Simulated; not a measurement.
# Neighbours in CsPbF₃, shell by shell

CsPbF₃ (space group R3̄c, No. 167), a = 6.814 Å and c = 16.366 Å. Cell and atoms were relaxed with PBEsol.

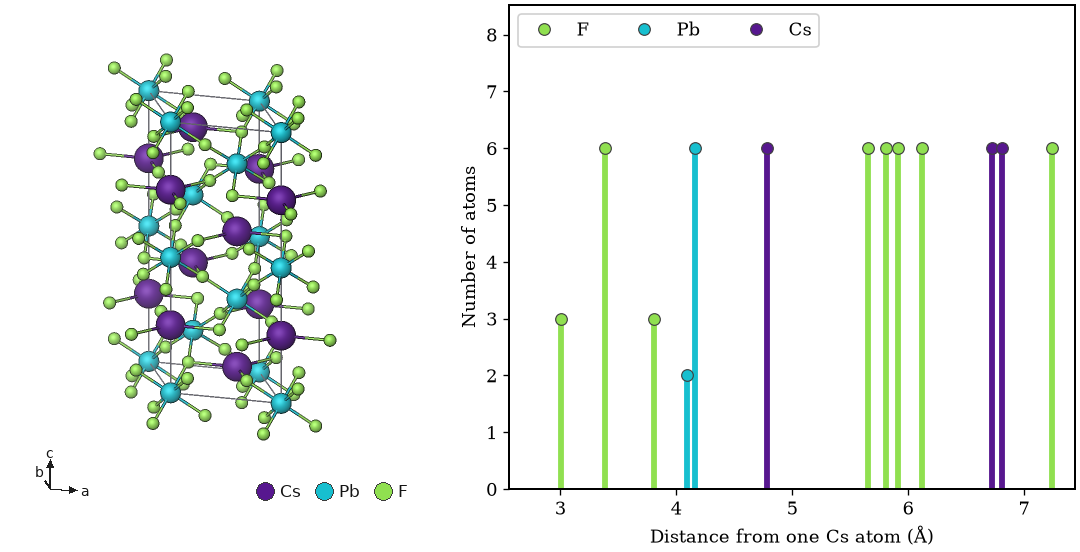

Counting outward from one Cs, the atoms come in shells: 3 F at 3.01 Å, 6 F at 3.39 Å, 3 F at 3.81 Å and 2 Pb at 4.09 Å. These are the distances at which a pair distribution function of the crystal peaks. The nearest other Cs atoms lie 4.79 Å away, 1.59 times as far as the first shell.

| distance (Å) | element | atoms |
| --- | --- | --- |
| 3.007 | F | 3 |
| 3.387 | F | 6 |
| 3.807 | F | 3 |
| 4.092 | Pb | 2 |
| 4.164 | Pb | 6 |
| 4.787 | Cs | 6 |
| 5.653 | F | 6 |
| 5.813 | F | 6 |
| 5.914 | F | 6 |
| 6.116 | F | 6 |
| 6.726 | Cs | 6 |
| 6.814 | Cs | 6 |
| 7.242 | F | 6 |

Run time: 49 s on 4 threads of Arm Neoverse V2, shared host (cell relaxation, PBEsol, CsPbF3, 10 atoms, k-mesh 6×6×6, cutoff 420 eV).
